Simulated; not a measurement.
# Na3MgBiO4: a trial structure relaxed, part 2 of 2

Where does Na3MgBiO4 go from the start given, structure listed in a database for this formula (Pm, No. 6)?

DFT PBE, scalar-relativistic, plane waves, PAW. Earlier steps stand in the parts before.

## Step 3: Full relaxation

Contents of input.yaml:

```yaml
crystal:
  lattice:
    - [6.3406967501, 0.0, 0.0]
    - [0.0, 3.4006451061, 0.0]
    - [-0.8632141141, 0.0, 6.7187988769]
  atoms:
    - { symbol: Na, position: [0.64048469, 0.0, 0.43895675] }
    - { symbol: Na, position: [0.94817728, 0.5, 0.75190856] }
    - { symbol: Na, position: [0.08822303, 0.0, 0.22814979] }
    - { symbol: Mg, position: [0.29641787, 0.5, 0.54225328] }
    - { symbol: Bi, position: [0.51760885, 0.5, 0.98586525] }
    - { symbol: O, position: [0.7325806, 0.0, 0.09186095] }
    - { symbol: O, position: [0.33148851, 0.5, 0.25433704] }
    - { symbol: O, position: [0.13826652, 0.0, 0.6003794] }
    - { symbol: O, position: [0.59841964, 0.5, 0.66878898] }
basis:
  ecutwfc: 420
kpoints:
  mp_grid: { grid: [4, 8, 4] }
hamiltonian:
  xc: pbe
scf:
  occupations: { method: gaussian, width: 0.02 }
output:
  forces: true
  stress: true
  eigenvalues: true
relax:
  adjacent_minimum: "off"
  f_tol: 0.01
  max_steps: 80
  cell: { stress_tol: 0.05 }
```

Launch:

```sh
$ dft run input.yaml --threads 1 --pin off --max-ram 2560MiB --backend cpu --events-out ev --progress --plain --runs-dir out
```

Log:

```text
Warning: RAYON_NUM_THREADS=1 ignored (pool sized by the plan → 1); use --threads N
Engine: dft, aarch64-unknown-linux-gnu
Pseudopotentials: kind: paw
Pseudopotential: Na, paw, valence charge 9, recommended cutoff 420 eV (normal), Na.paw
Pseudopotential: Mg, paw, valence charge 10, recommended cutoff 420 eV (normal), Mg.paw
Pseudopotential: Bi, paw, valence charge 15, recommended cutoff 420 eV (normal), Bi.paw
Pseudopotential: O, paw, valence charge 6, recommended cutoff 420 eV (normal), O.paw
Functional definition: PBE
  parameter kappa = 0.804
  parameter beta = 0.06672455060314922
  exchange = pbe_x(kappa = kappa, mu = beta*pi^2/3)
  correlation = pbe_c(beta = beta)
Crystal: 9 atoms, lattice volume = 144.874 Å³
Basis set: ecut = 420 eV, 2841 PW (Γ), exchange–correlation on 90×48×96 points (8 copies of the dense FFT grid, shifted against one another)
Bands: 47, of which v1, the nominal top of the filled ones, is band 38 counted from 1 (37 counted from 0)
Symmetry: 2 space group operations
Space group: Pm (ITA 6), of the structure as read, at distance tolerance 5.3e-5 Å
k-points: 50 of 128 (time reversal used)
Non-local potential: Na, projectors of the file, l = 0: 3, l = 1: 2, l = 2: 1
Non-local potential: Mg, projectors of the file, l = 0: 3, l = 1: 2, l = 2: 1
Non-local potential: Bi, projectors of the file, l = 0: 2, l = 1: 2, l = 2: 2, l = 3: 2
Non-local potential: O, projectors of the file, l = 0: 2, l = 1: 2, l = 2: 1
PAW form: soft (Blöchl's): semilocal exchange-correlation on the pseudo side does not see the compensation charge
PAW one-centre angular grid: Na, 110 points (default); XC on 64 Gauss nodes
PAW one-centre angular grid: Mg, 110 points (default); XC on 64 Gauss nodes
PAW one-centre angular grid: Bi, 590 points (default); XC on 64 Gauss nodes
PAW one-centre angular grid: O, 110 points (default); XC on 64 Gauss nodes
Initial density: superposition of atomic densities (neutral atoms: chi_scale 0, normalization atom), corrected by the library's trained network
Initial wavefunctions: pseudopotential atomic-orbital guess
Functional: x = pbe(κ = 0.804, μ = 0.2195149727645171), c = pbe(β = 0.06672455060314922)
SCF iter   1: F=—  HF=-21052.818786 eV  |F-HF|=—  |Δ(HF+E_count)|=         —  Δρ=3.07e-3  dr2=1.54e-2  ethr=1.77e-3  ⟨swp⟩=6.6  Hψ=9589  notcnv=0  defer=9
preconditioner: auto → Resta (q_TF=auto, 2.450 Å⁻¹)  ε∞=2.6  [insulator: Δε(μ)=1.385 eV  Ē_g=19.173 eV  σ=0.020 eV  W_gap=1.00  n_scr=38 (ndim 8)  ℏωp=24.3 eV  f_vac=0.146  D(μ)=0.00/eV (n_scr^D=0)  ε∞_Penn≈2.6]
SCF iter   2: F=—  HF=-21052.815062 eV  |F-HF|=—  |Δ(HF+E_count)|=   3.72e-3  Δρ=2.04e-3  dr2=4.16e-3  ethr=2.02e-5  ⟨swp⟩=2.1  Hψ=4194  notcnv=0  defer=191
SCF iter   3: F=—  HF=-21052.814843 eV  |F-HF|=—  |Δ(HF+E_count)|=   2.18e-4  Δρ=8.91e-4  dr2=1.51e-3  ethr=5.47e-6  ⟨swp⟩=2.0  Hψ=3118  notcnv=0  defer=191
SCF iter   4: F=—  HF=-21052.814851 eV  |F-HF|=—  |Δ(HF+E_count)|=   7.28e-6  Δρ=2.32e-4  dr2=8.94e-5  ethr=1.98e-6  ⟨swp⟩=2.0  Hψ=3018  notcnv=0  defer=191
SCF iter   5: F=—  HF=-21052.814816 eV  |F-HF|=—  |Δ(HF+E_count)|=   3.45e-5  Δρ=1.73e-4  dr2=4.50e-5  ethr=1.18e-7  ⟨swp⟩=2.0  Hψ=3523  notcnv=0  defer=191
SCF iter   6: F=—  HF=-21052.814822 eV  |F-HF|=—  |Δ(HF+E_count)|=   6.30e-6  Δρ=7.90e-5  dr2=8.84e-6  ethr=5.92e-8  ⟨swp⟩=2.0  Hψ=3001  notcnv=0  defer=191
SCF iter   7: F=—  HF=-21052.814825 eV  |F-HF|=—  |Δ(HF+E_count)|=   2.99e-6  Δρ=2.55e-5  dr2=1.12e-6  ethr=1.16e-8  ⟨swp⟩=2.0  Hψ=2798  notcnv=0  defer=191
SCF iter   8: F=—  HF=-21052.814826 eV  |F-HF|=—  |Δ(HF+E_count)|=   9.34e-7  Δρ=1.46e-5  dr2=3.35e-7  ethr=1.47e-9  ⟨swp⟩=2.0  Hψ=3108  notcnv=0  defer=191
SCF iter   9: F=-21052.814827 eV  HF=-21052.814827 eV  |F-HF|=4.03e-8  |Δ(HF+E_count)|=   2.33e-7  Δρ=3.81e-6  dr2=2.72e-8  ethr=1.32e-10  ⟨swp⟩=9.3  Hψ=11110  notcnv=0
SCF 1 converged in 9 iterations: F = -21052.814827 eV  dr2 = 2.72e-8
relax step   1: F+E_penalty+E_count = -21052.81482663 eV  Δ(F+E_penalty+E_count) = +0.000e0 eV  max|allowed force component| = 6.657e-2 eV/Å  Δτ_max = 0.0000 Å  P = -0.203 GPa  Ω = 144.874 Å³  (9 SCF iters, dr2 threshold 1.00e-7 eV, accepted)
Crystal: 9 atoms, lattice volume = 144.964 Å³
Basis set: ecut = 420 eV, 2857 PW (Γ), exchange–correlation on 90×48×96 points (8 copies of the dense FFT grid, shifted against one another)
Initial density: handed on by an earlier stage of this run
Initial wavefunctions: those handed on with the density
iter 1 solved again at ethr=4.27e-6 eV; its pass at ethr=3.10e-3 eV (dr2=3.24e-3 eV) is discarded
SCF iter   1: F=—  HF=-21052.817715 eV  |F-HF|=—  |Δ(HF+E_count)|=         —  Δρ=1.73e-3  dr2=3.26e-3  ethr=4.27e-6  ⟨swp⟩=2.9  Hψ=10192  notcnv=0
preconditioner: auto → Resta (q_TF=auto, 2.450 Å⁻¹)  ε∞=2.6  [insulator: Δε(μ)=1.378 eV  Ē_g=19.189 eV  σ=0.020 eV  W_gap=1.00  n_scr=38 (ndim 8)  ℏωp=24.3 eV  f_vac=0.148  D(μ)=0.00/eV (n_scr^D=0)  ε∞_Penn≈2.6]
SCF iter   2: F=—  HF=-21052.816866 eV  |F-HF|=—  |Δ(HF+E_count)|=   8.49e-4  Δρ=8.86e-4  dr2=7.32e-4  ethr=4.27e-6  ⟨swp⟩=2.0  Hψ=3923  notcnv=0
SCF iter   3: F=—  HF=-21052.816707 eV  |F-HF|=—  |Δ(HF+E_count)|=   1.59e-4  Δρ=5.02e-4  dr2=3.63e-4  ethr=9.63e-7  ⟨swp⟩=2.0  Hψ=3850  notcnv=0
SCF iter   4: F=—  HF=-21052.816633 eV  |F-HF|=—  |Δ(HF+E_count)|=   7.36e-5  Δρ=1.29e-4  dr2=2.35e-5  ethr=4.77e-7  ⟨swp⟩=2.0  Hψ=3014  notcnv=0
SCF iter   5: F=—  HF=-21052.816600 eV  |F-HF|=—  |Δ(HF+E_count)|=   3.25e-5  Δρ=7.72e-5  dr2=8.29e-6  ethr=3.09e-8  ⟨swp⟩=2.0  Hψ=3857  notcnv=0
SCF iter   6: F=—  HF=-21052.816600 eV  |F-HF|=—  |Δ(HF+E_count)|=   8.19e-7  Δρ=2.09e-5  dr2=5.26e-7  ethr=1.09e-8  ⟨swp⟩=2.0  Hψ=2951  notcnv=0
SCF iter   7: F=—  HF=-21052.816600 eV  |F-HF|=—  |Δ(HF+E_count)|=   4.20e-7  Δρ=1.51e-5  dr2=3.21e-7  ethr=4.01e-10  ⟨swp⟩=6.5  Hψ=10131  notcnv=0
SCF iter   8: F=-21052.816600 eV  HF=-21052.816600 eV  |F-HF|=1.38e-8  |Δ(HF+E_count)|=   3.00e-8  Δρ=2.75e-6  dr2=9.97e-9  ethr=4.01e-10  ⟨swp⟩=4.1  Hψ=6808  notcnv=0
SCF 2 converged in 8 iterations: F = -21052.816600 eV  dr2 = 9.97e-9
relax step   2: F+E_penalty+E_count = -21052.81660000 eV  Δ(F+E_penalty+E_count) = -1.773e-3 eV  max|allowed force component| = 5.143e-2 eV/Å  Δτ_max = 0.0200 Å  P = +0.014 GPa  Ω = 144.964 Å³  energy of the carried Pulay correction = -1.902e-4 eV  (8 SCF iters, dr2 threshold 3.05e-7 eV, accepted)
Crystal: 9 atoms, lattice volume = 145.239 Å³
iter 1 solved again at ethr=8.93e-6 eV; its pass at ethr=3.10e-3 eV (dr2=6.79e-3 eV) is discarded
SCF iter   1: F=—  HF=-21052.820388 eV  |F-HF|=—  |Δ(HF+E_count)|=         —  Δρ=2.50e-3  dr2=6.91e-3  ethr=8.93e-6  ⟨swp⟩=2.4  Hψ=10254  notcnv=0
preconditioner: auto → Resta (q_TF=auto, 2.449 Å⁻¹)  ε∞=2.6  [insulator: Δε(μ)=1.376 eV  Ē_g=19.188 eV  σ=0.020 eV  W_gap=1.00  n_scr=38 (ndim 8)  ℏωp=24.3 eV  f_vac=0.152  D(μ)=0.00/eV (n_scr^D=0)  ε∞_Penn≈2.6]
SCF iter   2: F=—  HF=-21052.818583 eV  |F-HF|=—  |Δ(HF+E_count)|=   1.80e-3  Δρ=1.37e-3  dr2=1.92e-3  ethr=8.93e-6  ⟨swp⟩=2.0  Hψ=4295  notcnv=0
SCF iter   3: F=—  HF=-21052.818199 eV  |F-HF|=—  |Δ(HF+E_count)|=   3.84e-4  Δρ=9.95e-4  dr2=1.47e-3  ethr=2.53e-6  ⟨swp⟩=2.0  Hψ=4267  notcnv=0
SCF iter   4: F=—  HF=-21052.817911 eV  |F-HF|=—  |Δ(HF+E_count)|=   2.88e-4  Δρ=1.48e-4  dr2=3.24e-5  ethr=1.94e-6  ⟨swp⟩=2.0  Hψ=2890  notcnv=0
SCF iter   5: F=—  HF=-21052.817940 eV  |F-HF|=—  |Δ(HF+E_count)|=   2.85e-5  Δρ=8.51e-5  dr2=8.90e-6  ethr=4.27e-8  ⟨swp⟩=2.0  Hψ=3849  notcnv=0
SCF iter   6: F=—  HF=-21052.817940 eV  |F-HF|=—  |Δ(HF+E_count)|=   1.97e-7  Δρ=3.02e-5  dr2=1.30e-6  ethr=1.17e-8  ⟨swp⟩=2.0  Hψ=2929  notcnv=0
SCF iter   7: F=—  HF=-21052.817940 eV  |F-HF|=—  |Δ(HF+E_count)|=   2.78e-7  Δρ=1.49e-5  dr2=3.06e-7  ethr=1.71e-9  ⟨swp⟩=2.0  Hψ=3714  notcnv=0
SCF iter   8: F=-21052.817940 eV  HF=-21052.817940 eV  |F-HF|=2.51e-8  |Δ(HF+E_count)|=   3.68e-8  Δρ=3.62e-6  dr2=1.65e-8  ethr=2.18e-10  ⟨swp⟩=5.3  Hψ=8492  notcnv=0
SCF 3 converged in 8 iterations: F = -21052.817940 eV  dr2 = 1.65e-8
relax step   3: F+E_penalty+E_count = -21052.81794014 eV  Δ(F+E_penalty+E_count) = -1.340e-3 eV  max|allowed force component| = 4.157e-2 eV/Å  Δτ_max = 0.0300 Å  P = +0.073 GPa  Ω = 145.239 Å³  energy of the carried Pulay correction = -7.683e-4 eV  (8 SCF iters, dr2 threshold 1.65e-7 eV, accepted)
[... 13 lines left out ...]
relax step   4: F+E_penalty+E_count = -21052.81845104 eV  Δ(F+E_penalty+E_count) = -5.109e-4 eV  max|allowed force component| = 3.812e-2 eV/Å  Δτ_max = 0.0384 Å  P = +0.059 GPa  Ω = 145.619 Å³  energy of the carried Pulay correction = -1.564e-3 eV  (8 SCF iters, dr2 threshold 1.08e-7 eV, accepted)
[... 12 lines left out ...]
relax step   5: F+E_penalty+E_count = -21052.81825595 eV  Δ(F+E_penalty+E_count) = +1.951e-4 eV  max|allowed force component| = 3.888e-2 eV/Å  Δτ_max = 0.0098 Å  P = -0.047 GPa  Ω = 145.854 Å³  energy of the carried Pulay correction = -2.056e-3 eV  (7 SCF iters, dr2 threshold 9.08e-8 eV, accepted)
[... 12 lines left out ...]
relax step   6: F+E_penalty+E_count = -21052.81888259 eV  Δ(F+E_penalty+E_count) = -6.266e-4 eV  max|allowed force component| = 5.548e-2 eV/Å  Δτ_max = 0.0082 Å  P = +0.012 GPa  Ω = 145.636 Å³  energy of the carried Pulay correction = -1.600e-3 eV  (8 SCF iters, dr2 threshold 9.45e-8 eV, accepted)
[... 11 lines left out ...]
relax step   7: F+E_penalty+E_count = -21052.81886915 eV  Δ(F+E_penalty+E_count) = +1.344e-5 eV  max|allowed force component| = 4.828e-2 eV/Å  Δτ_max = 0.0129 Å  P = +0.007 GPa  Ω = 145.594 Å³  energy of the carried Pulay correction = -1.511e-3 eV  (7 SCF iters, dr2 threshold 1.92e-7 eV, rejected (line search))
[... 15 lines left out ...]
relax step   8: F+E_penalty+E_count = -21052.81903551 eV  Δ(F+E_penalty+E_count) = -1.529e-4 eV  max|allowed force component| = 5.638e-3 eV/Å  Δτ_max = 0.0050 Å  P = +0.002 GPa  Ω = 145.655 Å³  energy of the carried Pulay correction = -1.639e-3 eV  (11 SCF iters, accepted)
Initial wavefunctions: pseudopotential atomic-orbital guess (no wavefunctions were taken with the density)
iter 1 solved again at ethr=5.61e-8 eV; its pass at ethr=3.10e-3 eV (dr2=4.26e-5 eV) is discarded
SCF iter   1: F=—  HF=-21052.819549 eV  |F-HF|=—  |Δ(HF+E_count)|=         —  Δρ=1.50e-4  dr2=1.38e-6  ethr=5.61e-8  ⟨swp⟩=4.1  Hψ=17804  notcnv=0
preconditioner: auto → Resta (q_TF=auto, 2.448 Å⁻¹)  ε∞=2.6  [insulator: Δε(μ)=1.368 eV  Ē_g=19.176 eV  σ=0.020 eV  W_gap=1.00  n_scr=38 (ndim 8)  ℏωp=24.2 eV  f_vac=0.156  D(μ)=0.00/eV (n_scr^D=0)  ε∞_Penn≈2.6]
SCF iter   2: F=—  HF=-21052.820520 eV  |F-HF|=—  |Δ(HF+E_count)|=   9.72e-4  Δρ=7.64e-5  dr2=6.00e-7  ethr=1.82e-9  ⟨swp⟩=2.0  Hψ=4250  notcnv=0
SCF iter   3: F=—  HF=-21052.820738 eV  |F-HF|=—  |Δ(HF+E_count)|=   2.18e-4  Δρ=3.53e-5  dr2=1.19e-7  ethr=7.89e-10  ⟨swp⟩=2.0  Hψ=3047  notcnv=0
SCF iter   4: F=—  HF=-21052.820795 eV  |F-HF|=—  |Δ(HF+E_count)|=   5.70e-5  Δρ=3.66e-6  dr2=9.57e-9  ethr=1.57e-10  ⟨swp⟩=2.0  Hψ=3847  notcnv=0
SCF iter   5: F=—  HF=-21052.820795 eV  |F-HF|=—  |Δ(HF+E_count)|=   2.77e-7  Δρ=1.39e-6  dr2=2.62e-9  ethr=1.26e-11  ⟨swp⟩=2.0  Hψ=3330  notcnv=0
SCF iter   6: F=—  HF=-21052.820795 eV  |F-HF|=—  |Δ(HF+E_count)|=   2.47e-9  Δρ=4.62e-7  dr2=3.27e-10  ethr=3.44e-12  ⟨swp⟩=2.0  Hψ=2990  notcnv=0
SCF iter   7: F=—  HF=-21052.820795 eV  |F-HF|=—  |Δ(HF+E_count)|=  6.40e-10  Δρ=2.82e-7  dr2=1.53e-10  ethr=1.00e-12  ⟨swp⟩=5.0  Hψ=8433  notcnv=0
SCF iter   8: F=-21052.820795 eV  HF=-21052.820795 eV  |F-HF|=2.18e-11  |Δ(HF+E_count)|=  1.24e-10  Δρ=9.14e-8  dr2=1.82e-11  ethr=1.00e-12  ⟨swp⟩=4.0  Hψ=7190  notcnv=0
SCF 9 converged in 8 iterations: F = -21052.820795 eV  dr2 = 1.82e-11
relax step   9: F+E_penalty+E_count = -21052.82079549 eV  Δ(F+E_penalty+E_count) = -1.760e-3 eV  max|allowed force component| = 5.652e-3 eV/Å  Δτ_max = 0.0000 Å  P = +0.023 GPa  Ω = 145.655 Å³  stress off target by 4.81e-2 GPa  SCF on the basis re-selected at this cell (its energy is not comparable with the rows above)  (8 SCF iters)
basis re-selected at this cell: Δ(F+E_penalty+E_count) = -1.760e-3 eV, ΔP = +0.021 GPa vs the last step (what re-selecting the basis moved, of the pressure what is left beyond the Pulay correction that the steps carried, after the strain that the cell walked since its last selection, with what the two solves' SCF thresholds leave and, on support functions, any second-order correction that the steps lacked; it is no measure of the basis error at this ecutwfc). This SCF's stress stands 4.81e-2 GPa from its target on what of the cell is left free (relax.cell.stress_tol is 5.00e-2 GPa) and its largest allowed force component is 5.65e-3 eV/Å (relax.f_tol is 1.00e-2 eV/Å): within both
SCF converged after 8 iterations
Free energy (F): -21052.820795 eV
Harris-Foulkes:  -21052.820795 eV  (|F-HF|=2.18e-11)
Internal energy: -21052.820795 eV  (E = F + TS)
E sigma→0 (E₀):  -21052.820795 eV
Fermi energy:    5.765455 eV
--- Per-component energies (eV) ---
  E_band       = -1122.268872
  E_kinetic    = 1440.736920
  E_local      = -8730.593525  (includes V_loc(G=0)·N_el)
  E_nonlocal   = 1197.347723
  E_hartree    = 3128.649744
  E_xc         = -596.128807
  E_vxc        = -713.159836  (∫ρ·V_xc dr)
  E_paw        = -12375.794786  (= ΣΔE_a)
  E_vpaw       = -573.909038  (= ΣTr[D̂ρ^β])
  E_aug_tail   = 0.009211  (compensation charges beyond the density's cutoff)
  E_ewald      = -5117.047276
  E_smearing   = -0.000000  (= −TS)
  E_closure    = 0.000000  (closes the sum)
  Σ components = -21052.820795   (vs F -21052.820795, Δ=0.00e0)
--- Forces (eV/Å), atoms counted from 1 ---
  atom   1  Na    -0.00147762    -0.00000000    -0.00091847
  atom   2  Na    -0.00018555     0.00000000     0.00113072
  atom   3  Na     0.00272659     0.00000000     0.00006475
  atom   4  Mg     0.00153113    -0.00000000     0.00352818
  atom   5  Bi    -0.00185107    -0.00000000    -0.00343979
  atom   6  O      0.00302299    -0.00000000     0.00060396
  atom   7  O     -0.00200264     0.00000000    -0.00329078
  atom   8  O     -0.00208703     0.00000000    -0.00336390
  atom   9  O      0.00030944    -0.00000000     0.00564764
  max |Σ_I F_I| component: 3.77e-5 eV/Å
--- Stress (GPa, compression-positive) ---
        0.039236       0.000000       0.010503
        0.000000      -0.005391       0.000000
        0.010504       0.000000       0.035721
  P = ⅓ Tr σ = 0.0232 GPa (0.232 kbar)
--- Band table (eV; the first three rows and the last of 50) ---
  k-point 0: bands = ["-67.7603", "-45.4792", "-45.3366", "-45.2751", "-34.5489", "-34.5239", "-34.4911", "-17.5819", "-17.4857", "-17.4243", "-17.4221", "-17.3653", "-17.3541", "-17.3091", "-17.2899", "-17.2454", "-17.2453", "-17.2277", "-17.2168", "-17.1949", "-17.1648", "-12.7951", "-10.8791", "-10.7537", "-10.4201", "-4.4805", "1.2009", "2.0055", "2.1038", "2.2593", "3.1410", "3.6136", "3.6997", "3.9048", "4.1406", "4.3304", "4.4574", "4.6577", "6.9143", "8.1355", "9.3982", "10.4634", "11.4767", "11.7599", "12.4769", "13.0624", "13.7935"]
  k-point 1: bands = ["-67.7603", "-45.4792", "-45.3366", "-45.2751", "-34.5489", "-34.5239", "-34.4911", "-17.5812", "-17.4858", "-17.4243", "-17.4221", "-17.3595", "-17.3541", "-17.3165", "-17.2920", "-17.2468", "-17.2461", "-17.2262", "-17.2135", "-17.1949", "-17.1647", "-12.7841", "-10.9482", "-10.6926", "-10.4287", "-4.4596", "1.1852", "1.9640", "2.0061", "2.4825", "2.9446", "3.3576", "3.8532", "3.9087", "4.1937", "4.4704", "4.6359", "4.6990", "6.6877", "8.1391", "9.1929", "10.5382", "11.4922", "12.0216", "12.3439", "13.2342", "13.9203"]
  k-point 2: bands = ["-67.7603", "-45.4792", "-45.3366", "-45.2751", "-34.5489", "-34.5239", "-34.4911", "-17.5804", "-17.4859", "-17.4243", "-17.4219", "-17.3542", "-17.3521", "-17.3254", "-17.2940", "-17.2479", "-17.2469", "-17.2250", "-17.2106", "-17.1949", "-17.1646", "-12.7728", "-10.9958", "-10.6516", "-10.4388", "-4.4387", "1.1719", "1.9116", "2.0067", "2.5628", "2.8312", "3.2292", "3.9126", "4.0190", "4.1846", "4.4881", "4.6093", "4.9728", "6.4491", "8.3459", "8.7397", "10.6866", "11.5078", "12.0446", "12.7243", "13.2561", "13.6885"]
  k-point 49: bands = ["-67.7598", "-45.4767", "-45.3340", "-45.2724", "-34.5480", "-34.5222", "-34.5044", "-17.6642", "-17.4756", "-17.4173", "-17.3989", "-17.3721", "-17.3172", "-17.3071", "-17.3027", "-17.2872", "-17.2772", "-17.2385", "-17.2359", "-17.2017", "-17.1543", "-11.9687", "-10.7775", "-10.6755", "-10.3250", "-4.5751", "0.6453", "1.1544", "1.9816", "2.3585", "2.5628", "3.1503", "3.3570", "3.4351", "3.8911", "4.1903", "4.3552", "5.0667", "6.9911", "9.0645", "9.7687", "10.8997", "10.9321", "12.2843", "12.7834", "13.1493", "13.7163"]
--- Relaxed structure (8 steps of the walk, 7 accepted, 1 SCFs on fresh bases) ---
  F+E_penalty+E_count = -21052.82079549 eV   max|allowed force component| = 5.652e-3 eV/Å   (the final SCF, on the basis selected at the relaxed cell)
  cell:  # Å, volume = 145.6550 Å³
    - [6.366004247919583, -3.447277754183547e-18, 0.015525158809183598]
    - [-1.8488454323173216e-18, 3.389996437064071, -3.4334456009619476e-18]
    - [-0.8502085039106911, -6.31429634840682e-18, 6.747235939581792]
  atoms:
    - { symbol: Na, position: [0.6281425984561025, 2.7529298145937073e-18, 0.43268159317587784] }
    - { symbol: Na, position: [0.9436041392531272, 0.49999999999999994, 0.7413977273719807] }
    - { symbol: Na, position: [0.09180655730103576, -9.44819622429636e-19, 0.23030345598517102] }
    - { symbol: Mg, position: [0.29733415320053036, 0.49999999999999994, 0.5460201620435159] }
    - { symbol: Bi, position: [0.5211657823440565, 0.49999999999999994, 0.9879382484367694] }
    - { symbol: O, position: [0.7347798734211557, -1.078681041276675e-19, 0.0921068295956706] }
    - { symbol: O, position: [0.3399771023066551, 0.49999999999999994, 0.2605244980848994] }
    - { symbol: O, position: [0.13866672331352717, 3.295339972372664e-19, 0.5996282448123227] }
    - { symbol: O, position: [0.5961900604038094, 0.49999999999999994, 0.6718992404937916] }
```

Run time: 5.3 min. Hardware: 1 thread of Arm Neoverse V2, shared host; peak memory 0.55 GiB.

The steps of the relaxation:

```
step  E - E(step 1) (eV/cell)  largest force component (eV/Å)  pressure (GPa)  volume (Å³)
   1                   0.0000                          0.0666           -0.20       144.87
   2                  -0.0018                          0.0514            0.01       144.96
   3                  -0.0031                          0.0416            0.07       145.24
   4                  -0.0036                          0.0381            0.06       145.62
   5                  -0.0034                          0.0389           -0.05       145.85
   6                  -0.0041                          0.0555            0.01       145.64
   7                  -0.0040                          0.0483            0.01       145.59
   8                  -0.0042                          0.0056            0.00       145.66
   9                  -0.0060                          0.0057            0.02       145.66
```

Step 1 is the start. Step 9 repeats the geometry before it on a plane-wave basis chosen anew for that cell, so its energy need not be comparable with the rows above. Step 7 was tried and not accepted.

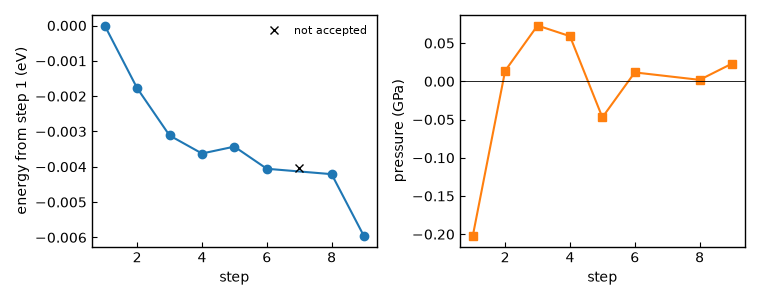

Energy and pressure along the relaxation.

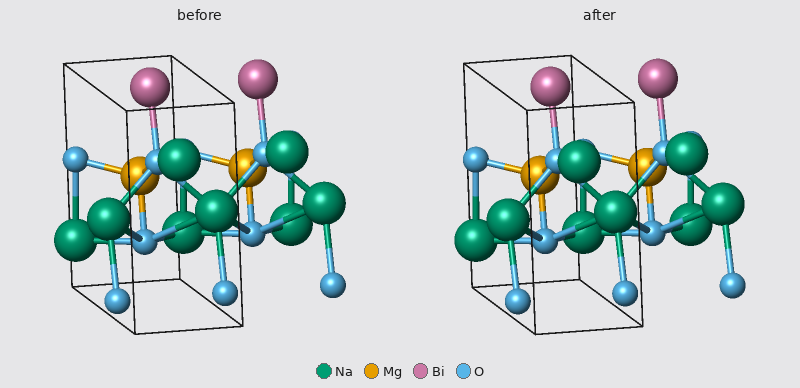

The structure before (left) and after (right) the relaxation, drawn at the same scale. The change is too small to see at this scale.

|  | before | after | change |
| --- | --- | --- | --- |
| a (Å) | 6.341 | 6.366 | +0.4 % |
| b (Å) | 3.401 | 3.390 | -0.3 % |
| c (Å) | 6.774 | 6.801 | +0.4 % |
| β (°) | 97.32 | 97.04 | -0.3 % |
| volume (Å³/atom) | 16.10 | 16.18 | +0.5 % |
| shortest distance (Å) | 1.991 | 1.988 | -0.1 % |
| space group (0.01 Å) | Pm | Pm | same |

The run keeps the 2 symmetry operations of the start, so it could not have lowered the symmetry.

## Step 4: Results

The summary covers parts 1 to 2. Changes of volume or cell count from the first structure of part 1.

Formation energies count from the elements, computed with the same settings in runs not shown here.

| quantity | value |
| --- | --- |
| cell | a = 6.366 Å, b = 3.390 Å, c = 6.801 Å, α = 90.00°, β = 97.04°, γ = 90.00° |
| space group | Pm (No. 6) |
| volume | 16.18 Å³/atom |
| gap on the mesh | 1.37 eV |
| formation energy from the elements | -1.483 eV/atom |

The space group stayed Pm, and from the first guess the volume went from 16.10 to 16.18 Å³/atom. With -1.48 eV/atom it lies under the elements, which doesn't yet make it stable against other compounds of them. These runs have no spin-orbit coupling; with Bi it would split and shift bands.
